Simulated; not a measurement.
# Si2NH6 radical: a spread of methods and bases

Aim: run Si2NH6 radical under a spread of inputs, and see what each costs and gives.

The runs use an electronic-structure code, Gaussian basis; the settings change from run to run.

## Step 1: The relaxed structure

An earlier PBE0-D4 in a triple-zeta def2 set relaxation fixed the geometry.

SMILES `[SiH3][N][SiH3]`, 9 atoms, charge 0, spin multiplicity 2.

Atoms are counted from 1 here; the program's logs count them from 0.

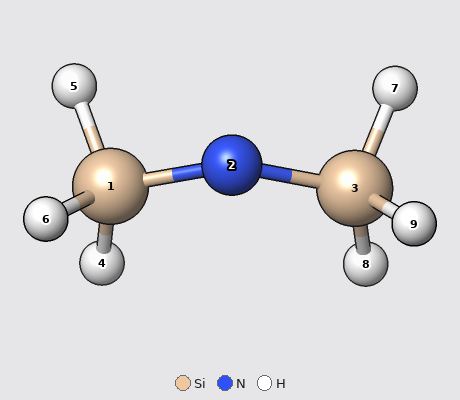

The geometry (silicon light orange, nitrogen blue, hydrogen white); atoms are numbered from 1 in the order of the file.

## Step 2: BCCD(T)/cc-pVTZ

This run has restricted open-shell orbitals, atoms shaken by 0.08 Å, 2 DIIS vectors.

The input, in.yaml:

```yaml
crystal:
  periodic: [false, false, false]
  atoms:
    - {symbol: Si, position_ang: [-0.701372, 1.102535, -0.824513]}
    - {symbol: N, position_ang: [0.251052, 0.460229, 0.348552]}
    - {symbol: Si, position_ang: [0.743998, -0.893219, 0.946786]}
    - {symbol: H, position_ang: [-1.671540, 0.116734, -1.488278]}
    - {symbol: H, position_ang: [0.133396, 1.620555, -1.938367]}
    - {symbol: H, position_ang: [-1.570724, 2.212982, -0.359697]}
    - {symbol: H, position_ang: [2.116948, -1.185233, 0.538109]}
    - {symbol: H, position_ang: [0.000442, -2.285396, 0.270616]}
    - {symbol: H, position_ang: [0.623781, -1.169378, 2.583026]}
basis:
  gaussian: {orbitals: cc-pVTZ}
magnetization: {spin_polarized: false, initial_magnetization: 1}
hamiltonian: {xc: {name: HF}}
correlation: {method: bccd_t, diis_vectors: 2}
```

Run with:

```
dft run in.yaml --threads 2 --pin off --events-out ev --progress --plain --max-ram 32768MiB --backend cuda --devices 0, --max-vram 18GiB
```

What it wrote (excerpt; [...] marks lines left out):

```text
Functional definition: HF
  name "HF"
  cite "Fock, Z. Phys. 61, 126 (1930) doi:10.1007/BF01340294"
  parent pbe
[...]
1036 factors; integrals over basis functions are off by at most 9.5e-4 eV
[...]
mean field -17300.59488169 eV, -635.7851351377 hartree, gradient 3.2e-6 eV, S^2 0.750000; 9 other end points of the search recorded, 0 dependent functions left out
[...]
determinant -17300.59488169 eV, -635.7851351377 hartree, with singles and doubles -17314.03475743 eV, -636.2790414613 hartree
determinant -17300.32487802 eV, -635.7752126857 hartree, with singles and doubles -17313.81901139 eV, -636.2711129405 hartree
determinant -17300.59488169 eV, -635.7851351377 hartree, with singles and doubles -17313.79173997 eV, -636.2701107343 hartree
determinant -17300.32487802 eV, -635.7752126857 hartree, with singles and doubles -17313.57867467 eV, -636.2622807291 hartree
11 core orbitals not correlated: weight in the atoms' cores, before any rotation towards them, 1.000 or more for the frozen orbitals, at most 0.000 for the correlated occupied ones
reference -17300.59488169 eV, -635.7851351377 hartree; 10, 9 occupied and 161, 162 virtual orbitals, 1036 factors
second order -11.50431040 eV of doubles, -0.08532333 eV of singles
cycle   1  -13.17205468 eV  change    2.5e-2 eV  update   1.5e-2
[...]
cycle  20  -13.16893231 eV  change    7.4e-6 eV  update   1.3e-5
perturbative correction -0.48036534 eV, -0.0176531005 hartree
Total energy: -17314.24417933 eV, -636.2867375742 hartree
```

It took 19 s on 1 × H100 (card shared with other runs) with 2 threads, shared host; peak host memory 0.98 GiB.

## Step 3: PBEsol/def2-SVPD

This run has charge +1, multiplicity 1, unrestricted orbitals, the search for lower states set to light.

The input, in.yaml:

```yaml
crystal:
  periodic: [false, false, false]
  atoms:
    - {symbol: Si, position_ang: [-0.774009, 1.094499, -0.884002]}
    - {symbol: N, position_ang: [0.224383, 0.477813, 0.374048]}
    - {symbol: Si, position_ang: [0.765159, -1.055191, 0.937334]}
    - {symbol: H, position_ang: [-1.664376, 0.094297, -1.538170]}
    - {symbol: H, position_ang: [0.163333, 1.647117, -1.901694]}
    - {symbol: H, position_ang: [-1.607908, 2.192703, -0.329486]}
    - {symbol: H, position_ang: [2.187462, -1.161066, 0.507018]}
    - {symbol: H, position_ang: [0.011773, -2.229280, 0.412920]}
    - {symbol: H, position_ang: [0.694184, -1.060881, 2.422033]}
basis:
  gaussian: {orbitals: def2-SVPD}
total_charge: 1
magnetization: {spin_polarized: true, initial_magnetization: 0}
hamiltonian: {xc: {name: PBEsol}}
scf: {lower_state_search: light}
output: {forces: true}
```

Run with:

```
dft run in.yaml --threads 2 --pin off --events-out ev --progress --plain --max-ram 32768MiB --backend cpu
```

What it wrote (excerpt; [...] marks lines left out):

```text
Functional definition: PBEsol
  name "PBEsol"
  cite "Perdew et al., Phys. Rev. Lett. 100, 136406 (2008) doi:10.1103/PhysRevLett.100.136406"
  cite "Perdew, Burke & Ernzerhof, Phys. Rev. Lett. 77, 3865 (1996) doi:10.1103/PhysRevLett.77.3865"
  parent pbesol
[...]
1015 factors; their error is unknown
[...]
mean field -17280.12573011 eV, -635.0329076917 hartree, gradient 7.6e-6 eV, S^2 0.885797; 7 other end points of the search recorded, 0 dependent functions left out
[...]
reference -17280.12577684 eV, -635.0329094088 hartree; 20, 20 occupied and 96, 96 virtual orbitals, 1015 factors
Total energy: -17280.12577684 eV, -635.0329094088 hartree
Atom 0 at    -0.774009     1.094499    -0.884002 Å, force    -0.581253     0.525789    -0.315552 eV/Å
Atom 1 at     0.224383     0.477813     0.374048 Å, force    -0.169500    -0.411182    -0.339486 eV/Å
Atom 2 at     0.765159    -1.055191     0.937334 Å, force     0.197554    -0.564214     0.584065 eV/Å
Atom 3 at    -1.664376     0.094297    -1.538170 Å, force    -0.070592    -0.520794     0.006197 eV/Å
Atom 4 at     0.163333     1.647117    -1.901694 Å, force     0.507921     0.249072    -0.262512 eV/Å
Atom 5 at    -1.607908     2.192703    -0.329486 Å, force    -0.146879     0.476147     0.298593 eV/Å
Atom 6 at     2.187462    -1.161066     0.507018 Å, force     0.579919     0.156627    -0.166640 eV/Å
Atom 7 at     0.011773    -2.229280     0.412920 Å, force    -0.370372    -0.092515    -0.357365 eV/Å
Atom 8 at     0.694184    -1.060881     2.422033 Å, force     0.053200     0.181070     0.552699 eV/Å
Dipole moment:    -0.032818    -0.116735    -0.109631 e Å
```

Wall time 22 s (2 threads, shared host).

Largest force 0.845 eV/Å, ⟨S²⟩ 0.886. The spin excess of 0.89 shows a contaminated determinant.

## Step 4: r2SCAN0/6-31G*

Set apart from the defaults: charge +1, multiplicity 1, relativity set to scalar.

in.yaml, as its differences from that of step 3:

```diff
@@ -13,7 +13,5 @@
 basis:
-  gaussian: {orbitals: def2-SVPD}
+  gaussian: {orbitals: "6-31G*"}
 total_charge: 1
-magnetization: {spin_polarized: true, initial_magnetization: 0}
-hamiltonian: {xc: {name: PBEsol}}
-scf: {lower_state_search: light}
+hamiltonian: {xc: {name: r2SCAN0}, pseudopotentials: {relativity: scalar}}
 output: {forces: true}
```

The command is unchanged.

What it wrote (excerpt; [...] marks lines left out):

```text
Functional definition: r2SCAN0
  name "r2SCAN0"
  cite "Bursch, Neugebauer, Ehlert & Grimme, J. Chem. Phys. 156, 134105 (2022) doi:10.1063/5.0086040"
  cite "Furness, Kaplan, Ning, Perdew & Sun, J. Phys. Chem. Lett. 11, 8208 (2020) doi:10.1021/acs.jpclett.0c02405"
  cite "Furness, Kaplan, Ning, Perdew & Sun, J. Phys. Chem. Lett. 11, 9248 (2020) doi:10.1021/acs.jpclett.0c03077"
  parent r2scan
[...]
659 factors; integrals over basis functions are off by at most 7.9e-4 eV
[...]
mean field -17357.55478164 eV, -637.8783728522 hartree, gradient 4.5e-5 eV, S^2 0.000000; 2 other end points of the search recorded, 0 dependent functions left out
[...]
reference -17357.55478984 eV, -637.8783731533 hartree; 20, 20 occupied and 45, 45 virtual orbitals, 659 factors
Total energy: -17357.55478984 eV, -637.8783731533 hartree
Relativity: scalar
Atom 0 at    -0.774009     1.094499    -0.884002 Å, force    -1.887416    -0.314365    -0.848443 eV/Å
Atom 1 at     0.224383     0.477813     0.374048 Å, force     0.795538     0.480058    -0.096268 eV/Å
Atom 2 at     0.765159    -1.055191     0.937334 Å, force    -0.742413    -1.906660     0.419269 eV/Å
Atom 3 at    -1.664376     0.094297    -1.538170 Å, force     0.399473     0.050208     0.184454 eV/Å
Atom 4 at     0.163333     1.647117    -1.901694 Å, force     0.558806     0.095842     0.246367 eV/Å
Atom 5 at    -1.607908     2.192703    -0.329486 Å, force     0.346081     0.184642     0.260213 eV/Å
Atom 6 at     2.187462    -1.161066     0.507018 Å, force     0.228695     0.557511    -0.126072 eV/Å
Atom 7 at     0.011773    -2.229280     0.412920 Å, force     0.144434     0.407437    -0.097940 eV/Å
Atom 8 at     0.694184    -1.060881     2.422033 Å, force     0.156803     0.445328     0.058421 eV/Å
Dipole moment:     0.089102    -0.020887    -0.098162 e Å
```

Wall time 5 s (2 threads, shared host).

Largest force 2.093 eV/Å.

## Step 5: wB97/def2-SVPD

This run has charge +1, multiplicity 1, finite nuclei, the search for lower states set to full.

in.yaml, as its differences from that of step 4:

```diff
@@ -13,5 +13,6 @@
 basis:
-  gaussian: {orbitals: "6-31G*"}
+  gaussian: {orbitals: def2-SVPD, nuclear_model: gaussian}
 total_charge: 1
-hamiltonian: {xc: {name: r2SCAN0}, pseudopotentials: {relativity: scalar}}
+hamiltonian: {xc: {name: wB97}}
+scf: {lower_state_search: full}
 output: {forces: true}
```

The command is unchanged.

What it wrote (excerpt; [...] marks lines left out):

```text
Functional definition: wB97
  name "wB97"
  cite "Chai & Head-Gordon, J. Chem. Phys. 128, 084106 (2008) doi:10.1063/1.2834918"
  cite "Becke, J. Chem. Phys. 107, 8554 (1997) doi:10.1063/1.475007"
[...]
  # The coefficients of nought are those of the uniform gas.
[...]
      + integral(e_c_pw_opposite_spin*poly(b97_u_opposite, 1, cos1, cos2, cos3, cos4))
1015 factors; their error is unknown
572 factors; integrals over basis functions are off by at most 8.0e-6 eV
[...]
mean field -17323.84421488 eV, -636.6395323735 hartree, gradient 4.7e-5 eV, S^2 0.000000; 2 other end points of the search recorded, 0 dependent functions left out
[...]
reference -17323.84420235 eV, -636.6395319130 hartree; 20, 20 occupied and 96, 96 virtual orbitals, 1015 factors
Total energy: -17323.84420235 eV, -636.6395319130 hartree
Atom 0 at    -0.774009     1.094499    -0.884002 Å, force    -2.249921     0.194451    -1.457374 eV/Å
Atom 1 at     0.224383     0.477813     0.374048 Å, force     0.957992     0.859055     0.213373 eV/Å
Atom 2 at     0.765159    -1.055191     0.937334 Å, force    -0.280311    -2.546748     0.792633 eV/Å
Atom 3 at    -1.664376     0.094297    -1.538170 Å, force     0.277111    -0.156412     0.151586 eV/Å
Atom 4 at     0.163333     1.647117    -1.901694 Å, force     0.695994     0.059861     0.210631 eV/Å
Atom 5 at    -1.607908     2.192703    -0.329486 Å, force     0.260383     0.220162     0.367459 eV/Å
Atom 6 at     2.187462    -1.161066     0.507018 Å, force     0.300299     0.613126    -0.239618 eV/Å
Atom 7 at     0.011773    -2.229280     0.412920 Å, force    -0.034087     0.280216    -0.205380 eV/Å
Atom 8 at     0.694184    -1.060881     2.422033 Å, force     0.072540     0.476291     0.166690 eV/Å
Dipole moment:     0.069332    -0.018962    -0.079646 e Å
```

Run time: 18 s. Hardware: 2 threads, shared host.

Largest force 2.688 eV/Å.

## Step 6: PBEsol/ANO-RCC-VTZP

Options: D4 dispersion, the search for lower states set to off.

in.yaml, as its differences from that of step 5:

```diff
@@ -13,6 +13,6 @@
 basis:
-  gaussian: {orbitals: def2-SVPD, nuclear_model: gaussian}
-total_charge: 1
-hamiltonian: {xc: {name: wB97}}
-scf: {lower_state_search: full}
+  gaussian: {orbitals: ANO-RCC-VTZP}
+magnetization: {spin_polarized: true, initial_magnetization: 1}
+hamiltonian: {xc: {name: PBEsol}, dispersion: d4}
+scf: {lower_state_search: off}
 output: {forces: true}
```

Same command.

What it wrote (excerpt; [...] marks lines left out):

```text
Functional definition: PBEsol
  name "PBEsol"
  cite "Perdew et al., Phys. Rev. Lett. 100, 136406 (2008) doi:10.1103/PhysRevLett.100.136406"
  cite "Perdew, Burke & Ernzerhof, Phys. Rev. Lett. 77, 3865 (1996) doi:10.1103/PhysRevLett.77.3865"
  parent pbesol
[...]
1273 factors; their error is unknown
[...]
mean field -17330.76630069 eV, -636.8939143349 hartree, gradient 2.9e-6 eV, S^2 0.753420; 0 other end points of the search recorded, 0 dependent functions left out
[...]
reference -17330.76635079 eV, -636.8939161762 hartree; 21, 20 occupied and 161, 162 virtual orbitals, 1273 factors
Total energy: -17330.82290902 eV, -636.8959946527 hartree
Relativity: scalar
Atom 0 at    -0.774009     1.094499    -0.884002 Å, force     0.065976    -0.306164     0.267982 eV/Å
Atom 1 at     0.224383     0.477813     0.374048 Å, force     0.090698     0.086791     0.025864 eV/Å
Atom 2 at     0.765159    -1.055191     0.937334 Å, force    -0.303519     0.211895    -0.180730 eV/Å
Atom 3 at    -1.664376     0.094297    -1.538170 Å, force    -0.138850    -0.124958    -0.142300 eV/Å
Atom 4 at     0.163333     1.647117    -1.901694 Å, force     0.162713     0.131837    -0.174838 eV/Å
Atom 5 at    -1.607908     2.192703    -0.329486 Å, force    -0.107893     0.217720     0.069530 eV/Å
Atom 6 at     2.187462    -1.161066     0.507018 Å, force     0.267791    -0.012607    -0.045015 eV/Å
Atom 7 at     0.011773    -2.229280     0.412920 Å, force    -0.076522    -0.210038    -0.070600 eV/Å
Atom 8 at     0.694184    -1.060881     2.422033 Å, force     0.039606     0.005524     0.250108 eV/Å
Dipole moment:    -0.031607    -0.085218    -0.074135 e Å
Checks for a lower state left out: stability, starts, cluster_reference, orbital_swaps, neighbouring_geometries, increment
```

Wall time 11 s (2 threads, shared host).

Largest force 0.412 eV/Å, dipole 0.56 D, ⟨S²⟩ 0.753.

(Continued in part 2 of 2.)

Hardware used for the timed runs behind this: 2 threads (processor not recorded), plus one NVIDIA H100 GPU for one of the runs. Some GPUs were shared, and the program was a development build.
